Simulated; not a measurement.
# SrAl2S4 (Cccm): Te_S, q = −1, part 2 of 2

How does the lattice of SrAl2S4 (Cccm) respond to Te_S at charge −1, and which states lie at the filling edge? The model is a cell of 56 host atoms with 1 S taken out and 1 Te put in.

Plane-wave PAW DFT, PBEsol; relaxation and single points of a defect supercell at fixed charge in a uniform background.

So far: The structure; Geometry, PBEsol.

### 2. Geometry, PBEsol (continued)

Level of this step: plane-wave PAW DFT, PBEsol; relaxation of all atoms of a defect supercell at fixed charge in a uniform background.

The steps of the relaxation:

```csv
step,energy less that of the first step (eV),largest force component (eV/Å)
1,0.0000,6.6289
2,-1.5851,0.9039
3,-1.7008,0.2731
4,-1.8518,0.0446
5,-1.8548,0.0429
6,-1.8552,0.0150
```

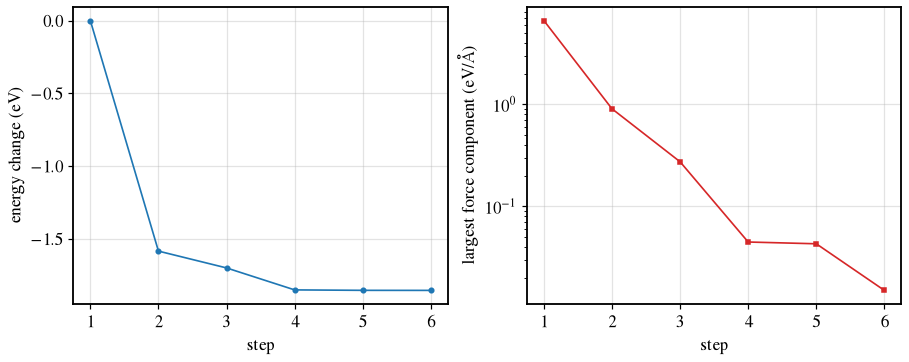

Energy and largest force along the relaxation.

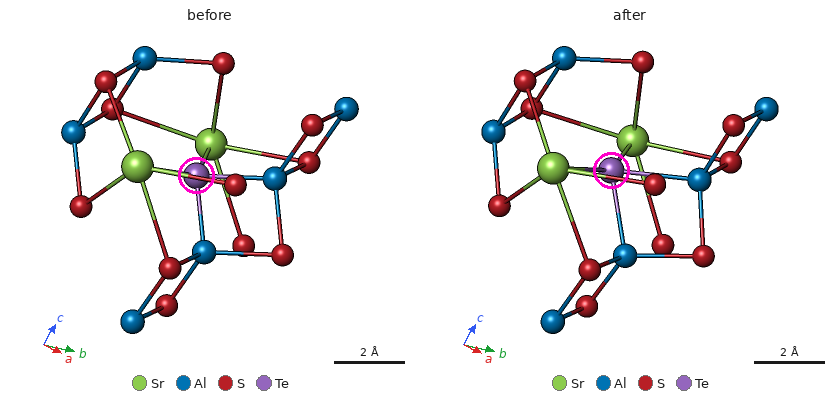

Before and after: the atoms that start within 5 Å of the centre. Te54, which moves most, is ringed if it is among them.

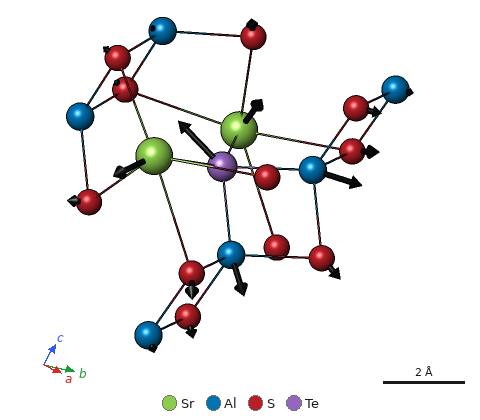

Displacements in the relaxation from the typed sites near the centre, exaggerated, the mean shift taken out; the longest in the cell stands for 0.20 Å.

The atoms that moved most (Å, from the sites as typed, ahead of the random displacement, the mean shift of all atoms taken out):

```csv
atom,dx,dy,dz,length
Te54,0.009,0.016,-0.202,0.202
Sr8,-0.145,0.095,-0.025,0.176
Al14,0.075,-0.033,0.137,0.160
Sr6,0.127,-0.087,-0.035,0.158
Al12,-0.074,0.037,0.125,0.150
S28,-0.060,0.037,0.059,0.092
S30,0.054,-0.035,0.045,0.079
S48,-0.006,-0.006,0.070,0.070
```

The largest force component ends at 0.0150 eV/Å, within the tolerance of 0.02 eV/Å. The energy fell by 1.86 eV, counted from the randomly displaced start.

Neighbours of Te54 at the end:

```csv
atom,distance (Å)
Al14,2.571
Al12,2.573
Sr8,3.210
Sr6,3.214
S49,3.387
S52,3.404
Al21,3.615
Al18,3.619
```

### 3. Single point on the relaxed structure

Defect states can disperse in a cell of this size, so the energy is taken again at a 2×2×2 shifted mesh, on the relaxed structure. This run also reports how far each state near the gap is spread, and the spin density at the nuclei.

The sampling is now a 2×2×2 shifted mesh.

File qm1_M1.point/input.yaml:

```yaml
crystal:
  checkpoint: "../qm1_M1.relax.run"
  host: checkpoint
total_charge: -1
basis:
  ecutwfc: 420
  xc_grid: 2
hamiltonian:
  xc: pbesol
kpoints:
  mp_grid: { grid: [2, 2, 2], shift: [0.5, 0.5, 0.5] }
magnetization:
  spin_polarized: true
  initial_magnetization: 1
  spin_locking: { lock_magnetization: hard }
scf:
  occupations: { method: fermi_dirac, width: 0.01 }
  max_iter: 60
output:
  forces: true
  eigenvalues: true
  charged_corrections:
    epsilon: [5.15, 4.65, 4.64]
    static_epsilon: [9.32, 8.46, 7.92]
    defect_position: [0.417431, 0.417431, 0.832569]
  eigenstates: { localisation: true }
  populations: true
  efg: {}
  band_densities: [{ bands: [v1, v1] }, { bands: [c1, c1] }]
  write_density: true
  write_potential: true
  volumetric_format: npy
checkpoint:
  read: "../qm1_M1.relax.run"
  write: "../qm1_M1.point.run"
  compress: false
  write_wavefunctions: false
  write_every: 100000
```

Started as:

```bash
$ dft run input.yaml --threads 4 --pin off --max-ram 7536MiB --backend cpu --events-out ev --progress --plain --runs-dir out
```

Numbers of over 12 decimals in the logs are rounded to 6 here.

The program printed:

```text
[...]
crystal.checkpoint: the structure is that of <dir>, a `relax` run, at its step 6: its result, under pbesol at a charge of -1 e; 56 atoms read, 0 with a starting moment; crystal.structure_sha256 for this input is
Sr, Te: output.efg is read without spin–orbit coupling, which moves field gradients at and beside such atoms by some per cent and up to a factor of two; PAW files take it under magnetization.noncollinear and magnetization.spin_orbit
[...]
Crystal: 56 atoms, lattice volume = 1277.713 Å³
Basis set: ecut = 420 eV, 24919 PW (Γ), exchange–correlation on 200×162×160 points (8 copies of the dense FFT grid, shifted against one another)
Bands: 222, of which v1, the nominal top of the filled ones, is band 166 counted from 1 (165 counted from 0)
Symmetry: 1 space group operations
[...]
k-points: 4 of 8 (time reversal used)
[...]
Stability of the state it starts from, as read at its close in the collinear treatment: not read negative (Ritz values of 1 − χ₀K, real part plus size of imaginary part, from 0.93 to 1.3, by its mixing steps under no symmetry); [...]
Starting moments: Σ|m| = 1 μB on 56 of 56 sites; this step starts from the density that it was given
[...]
iter 1 solved again at ethr=4.94e-6 eV; its pass at ethr=3.10e-3 eV (dr2=1.64e-2 eV) is discarded
SCF iter   1: F=—  HF=-70736.284468 eV  |F-HF|=—  |Δ(HF+E_count)|=         —  Δρ=5.78e-4 (↑5.78e-4 ↓1.22e-4)  dr2=1.29e-2  dr2_m=9.44e-4  M=1.000 μB ∫|m|=1.047 μB  β_m=0.30  ethr=4.94e-6  ⟨swp⟩=10.9  Hψ=15531  notcnv=0  defer=2
[...]
spin=Collinear: Kerker preconditioning applied to the charge; magnetization (m = ρ↑ − ρ↓) channel mixes plain (no charge-response kernel on spin).
SCF iter   2: F=—  HF=-70736.285924 eV  |F-HF|=—  |Δ(HF+E_count)|=   1.46e-3  Δρ=4.53e-4 (↑4.53e-4 ↓8.90e-5)  dr2=9.58e-3  dr2_m=5.38e-4  M=1.000 μB ∫|m|=1.045 μB  β_m=0.55  ethr=3.90e-6  ⟨swp⟩=1.9  Hψ=1908  notcnv=0  defer=1
[...]
SCF iter  10: F=-70736.288351 eV  HF=-70736.288351 eV  |F-HF|=5.34e-9  |Δ(HF+E_count)|=   6.27e-8  Δρ=3.19e-7 (↑3.19e-7 ↓2.97e-7)  dr2=2.16e-8  dr2_m=8.29e-11  M=1.000 μB ∫|m|=1.041 μB  ethr=3.02e-11  ⟨swp⟩=17.2  Hψ=14649  notcnv=0
SCF 1 converged in 10 iterations: F = -70736.288351 eV  dr2 = 2.16e-8
[...]
SCF converged after 10 iterations
[...]
Magnetization: 1.0000 μB (166.0000 up, 165.0000 down)
Absolute magnetization: 1.0415 μB (∫|ρ↑−ρ↓|, with the PAW one-centre terms)
[...]
Per-site moments (μB) at R_I (Å): [(0.012557, 1.248409), (0.015678, 1.261919), (0.012227, 1.250981), [... 53 left out ...]
Free energy (F): -70736.288351 eV
[...]
Internal energy: -70736.284903 eV  (E = F + TS)
E sigma→0 (E₀):  -70736.286627 eV
Entropy (-TS):   -0.003449 eV (-0.062 meV/atom)
Fermi energy:    8.540548 (↑ 8.568057, ↓ 6.682605) eV
[...]
--- Forces (eV/Å), atoms counted from 1 ---
  atom   1  Sr    -0.02312621    -0.00984195    -0.03089156
  atom   2  Sr    -0.01276737    -0.00081660    -0.00415462
  [... 3 atoms left out ...]
  atom   6  Sr    -0.01954369    -0.00420832     0.02181216
  [... 1 atom left out ...]
  atom   8  Sr     0.03410537    -0.00296065     0.00451924
  [... 3 atoms left out ...]
  atom  12  Al     0.06490474    -0.05928198    -0.02206870
  [... 1 atom left out ...]
  atom  14  Al    -0.06091240     0.05186774    -0.01300110
  [... 3 atoms left out ...]
  atom  18  Al    -0.02090727    -0.01688679     0.01296947
  [... 2 atoms left out ...]
  atom  21  Al     0.01641501     0.03022359     0.01066105
  [... 26 atoms left out ...]
  atom  48  S      0.03217210     0.01290468     0.09521477
  atom  49  S      0.02249063     0.00890667    -0.00248880
  [... 2 atoms left out ...]
  atom  52  S      0.00328608    -0.00546189    -0.01008280
  [... 1 atom left out ...]
  atom  54  Te    -0.02873685    -0.00956222    -0.08030007
  [... 2 atoms left out ...]
  max |Σ_I F_I| component: 6.87e-6 eV/Å
--- PAW observables at the nuclei: V_zz in 10²¹ V/m², potentials from the cell's mean, atoms counted from 1 ---
  [... 10 lines on atoms farther from the defect left out ...]
  atom   6  Sr V_zz =    +3.504930   η = 0.3462   by run symmetry: allowed
            electrostatic potential = -5506.570017 V   contact ρ = 400380.954534 e/Å³   contact ρ_s (e/Å³): all electrons +0.171584, valence +0.168860
  [... 2 lines on atoms farther from the defect left out ...]
  atom   8  Sr V_zz =    +3.598882   η = 0.3741   by run symmetry: allowed
[...]
atom  12  Al V_zz =    -1.054909   η = 0.1249   by run symmetry: allowed
[...]
atom  14  Al V_zz =    -1.086892   η = 0.1610   by run symmetry: allowed
[...]
atom  18  Al V_zz =    -1.201308   η = 0.1398   by run symmetry: allowed
[...]
atom  21  Al V_zz =    -1.219816   η = 0.1807   by run symmetry: allowed
[...]
atom  48  S  V_zz =    -5.171190   η = 0.9158   by run symmetry: allowed
[...]
atom  49  S  V_zz =    -4.798109   η = 0.6900   by run symmetry: allowed
[...]
atom  52  S  V_zz =    -4.813731   η = 0.6675   by run symmetry: allowed
[...]
atom  54  Te V_zz =   -21.631896   η = 0.0446   by run symmetry: allowed
[...]
F Makov-Payne    = n/a  (the rows are of the electrons' constant alone; dft place-levels tells what screens the charge)
[...]
--- Band table (eV; the first three rows and the last of 8) ---
[...]
[... further k-points left out ...]
--- Löwdin populations: 56 sites ---
  site symbol       q [e]    m [muB]
     0     Sr      8.3405     0.0170
     1     Sr      8.3382     0.0175
  [... 3 atoms left out ...]
     5     Sr      8.3569     0.0273
  [... 1 atom left out ...]
     7     Sr      8.3562     0.0268
  [... 3 atoms left out ...]
    11     Al      2.5742     0.0366
  [... 1 atom left out ...]
    13     Al      2.5732     0.0371
  [... 3 atoms left out ...]
    17     Al      2.4769     0.0159
  [... 2 atoms left out ...]
    20     Al      2.4777     0.0153
  [... 26 atoms left out ...]
    47      S      6.5497     0.0048
    48      S      6.5709     0.0003
  [... 2 atoms left out ...]
    51      S      6.5702     0.0003
  [... 1 atom left out ...]
    53     Te     16.3556     0.0071
  [... 2 atoms left out ...]
  spilling = 0.013547 (of n_electrons = 331.000000)
--- Band densities, each state counted as filled ---
  window                                       electrons  max residual (eV)  cut levels
  bands: [v1, v1]                    1.000000 + 1.000000             4.3e-4           0
  bands: [c1, c1]                    1.000000 + 1.000000             4.0e-4           0
```

It took 3.9 min on 4 threads of Arm Neoverse V1, shared host; peak memory 5.6 GiB.

The column dr2 measures how far the density is from self-consistency, as an energy; F and HF (Harris–Foulkes) agree once it is small.

Under PBEsol at a 2×2×2 shifted mesh the largest force component on this structure is 0.10 eV/Å.

States next to the filling edge at the first k-point, on the run's own zero (eigenstates.tsv). The participation number counts the atoms that a state is spread over, of 56; bands count from 0.

```csv
spin,band,energy (eV),occupation,participation,largest share on,share
down,159,4.359,1.00,28.6,S45,0.08
down,160,4.403,1.00,27.6,S44,0.06
down,161,4.432,1.00,23.6,S33,0.06
down,162,4.598,1.00,10.0,Te54,0.27
down,163,4.726,1.00,11.4,Te54,0.22
down,164,4.831,1.00,4.2,Te54,0.47
down,165,8.513,0.00,43.0,Sr6,0.05
down,166,8.630,0.00,47.9,Al14,0.04
down,167,8.658,0.00,47.3,Al21,0.05
down,168,8.699,0.00,49.6,Al14,0.04
down,169,8.739,0.00,52.1,Al20,0.03
up,161,4.426,1.00,23.7,S33,0.06
up,162,4.587,1.00,10.2,Te54,0.26
up,163,4.718,1.00,11.6,Te54,0.22
up,164,4.816,1.00,4.3,Te54,0.47
up,165,8.417,1.00,41.0,Sr6,0.05
up,166,8.559,0.72,49.3,Sr5,0.04
up,167,8.620,0.01,46.8,Al21,0.05
up,168,8.659,0.00,49.3,Al14,0.04
up,169,8.699,0.00,51.4,Sr1,0.03
up,170,8.771,0.00,46.2,Sr2,0.05
up,171,8.828,0.00,48.1,Al12,0.04
```

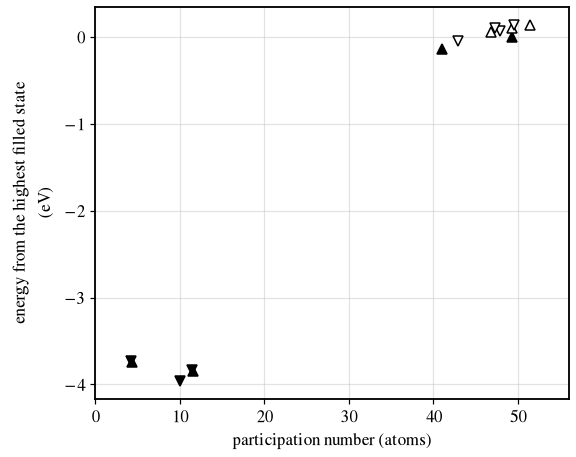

States next to the filling edge at the first k-point: energy against spread. Filled marks are occupied, open marks empty; triangles up and down are the spins.

Valence electrons by atom (Löwdin), nearest atoms first, with the excess over far atoms of the same element, which can also hold differences between inequivalent host sites (the log counts sites from 0):

```csv
atom,distance from the centre (Å),electrons,excess
Te54,0.20,16.356,-
Al12,2.41,2.574,0.104
Al14,2.42,2.573,0.103
Sr6,3.26,8.357,0.017
Sr8,3.27,8.356,0.016
S49,3.49,6.571,-0.001
S52,3.50,6.570,-0.002
S48,3.51,6.550,-0.023
```

The atoms' spheres hold 0.23 of the 1 μB, none over 0.02 μB.

Contact couplings A = (2/3) μ0 ge μB gN μN ρs / (2S h), for each element's most abundant magnetic isotope:

```csv
atom,isotope,distance from the centre (Å),contact spin density (e/Å³),A (MHz)
Al12,27Al,2.41,0.600,103.7
Al14,27Al,2.42,0.593,102.5
Al19,27Al,5.68,0.251,43.4
Al10,27Al,5.76,0.249,43.0
Al24,27Al,5.68,0.236,40.8
Al16,27Al,5.77,0.232,40.1
Al18,27Al,3.80,0.187,32.3
Al22,27Al,6.32,0.176,30.4
Al20,27Al,6.53,0.163,28.1
Al21,27Al,3.80,0.158,27.4
```

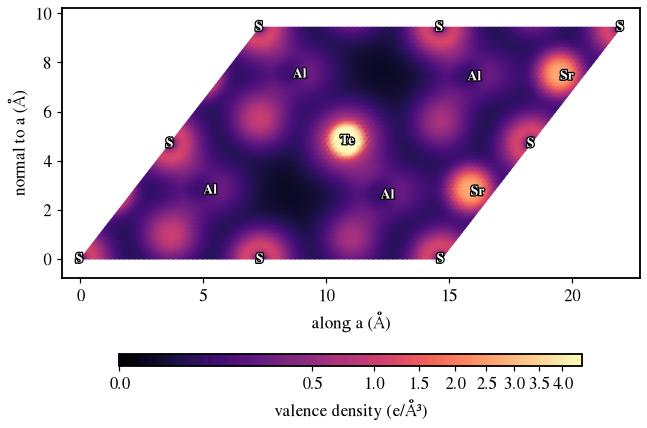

Valence density in the ac plane at fractional y = 0.417, through the centre, with atoms of Sr and Al and S and Te within 0.45 Å of it. It is the smooth field of the valence electrons, not physical close to the nuclei. The colour scale is stretched toward low values.

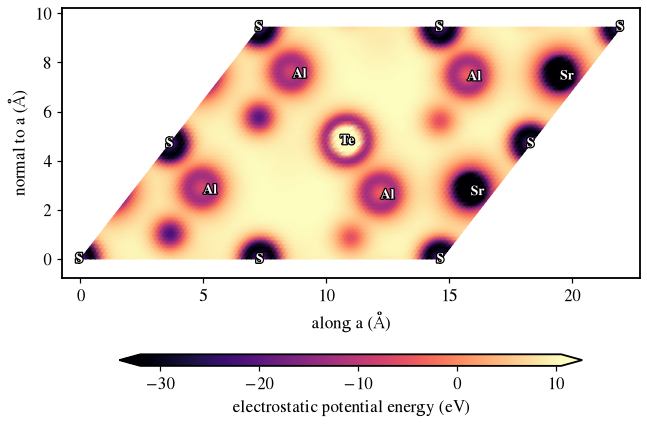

Electrostatic potential energy in the ac plane at fractional y = 0.417, through the centre, with atoms of Sr and Al and S and Te within 0.45 Å of it. With pseudopotentials it is smooth inside the atoms' cores, unlike the true potential.

From the caveats of place-levels on the PBEsol run of this state at a 2×2×2 shifted mesh, each cut to its opening words:

- charge −1 (1 μB): it parts from the run at its places by a charge that spreads by about 4 Å along one vector (1.6 Å or more is wide), by its potential at epsilon [5.15, 4.65, [...]
- charge −1 (1 μB): a band-filling correction moves a carrier to the host's band edge, which changes its energy by -0.263 eV
- charge −1 (1 μB): its displacements don't fall off away from the defect: farther atoms stand 0.036 Å off the host's places
- charge −1 (1 μB): its moments are held at its close (magnetization.spin_locking), by a field of 0.028 eV a Bohr magneton, and its energy and levels are of the state that this [...]

### 4. Outcome

```
charge                                                                 : −1
total moment                                                           : 1.00 μB, locked in the input
energy gained in the first finished relaxation of this state as set up : 1.86 eV, from the randomly displaced start
largest displacement from the ideal sites                              : 0.20 Å
neighbours of Te54                                                     : Al 2.57, Al 2.57, Sr 3.21, Sr 3.21, S 3.39, S 3.40 Å
move of Te54 off its site                                              : 0.20 Å
states at the filling edge                                             : filled in part
```

At charge −1 the cell relaxes by 1.86 eV from its start (a figure that depends in part on that start) in its first finished relaxation; after the last one (PBEsol) atoms stand up to 0.20 Å from the ideal sites. place-levels (PBEsol) holds charge −1 at 1 μB, and puts (0/−1) at 3.84 eV (with band filling) above the valence top, with a gap of 3.80 eV. The energy fell by 1.855 eV from the randomly displaced start; against the sites as typed, Te54 ends farthest off, by 0.20 Å, once the mean shift is taken out. Against a neutral run at the same places, place-levels reads the difference in charge as wide (4.00 Å where it is widest against the cell, wide from 1.60 Å); the carrier so read can be that of either run. Under PBEsol at a 2×2×2 shifted mesh, some levels at the filling edge are filled in part, under a smearing of 0.01 eV. Under PBEsol at a 2×2×2 shifted mesh, the place-levels run that reads this state adds a band-filling term of -0.26 eV, which it does where it finds carriers beyond a band edge of the host. Under PBEsol the spin or a carrier reads as spread out; as far as it is, those hyperfine couplings shrink as the cell grows and aren't those of a centre alone. What this leaves open: PBEsol makes the gap too small and tends to spread out bound carriers; spin–orbit coupling, which can matter with heavy atoms, is left out.

[Logs are printed without paths, hosts, clocks, repeated set-up lines and the standing remarks that a program may print on its own settings, such as how far it seeks lower states.]

[Hosts, paths, dates, database ids (printed as entryN), source tags and the programs' standing remarks are cut or masked in the printed files.]

[A defect's name tells the site on which it was built; relaxed atoms can leave that site.]

[For some hosts the program warned that the k-mesh of the response run may be too coarse for force constants and the static dielectric constant; such warnings are not shown here.]
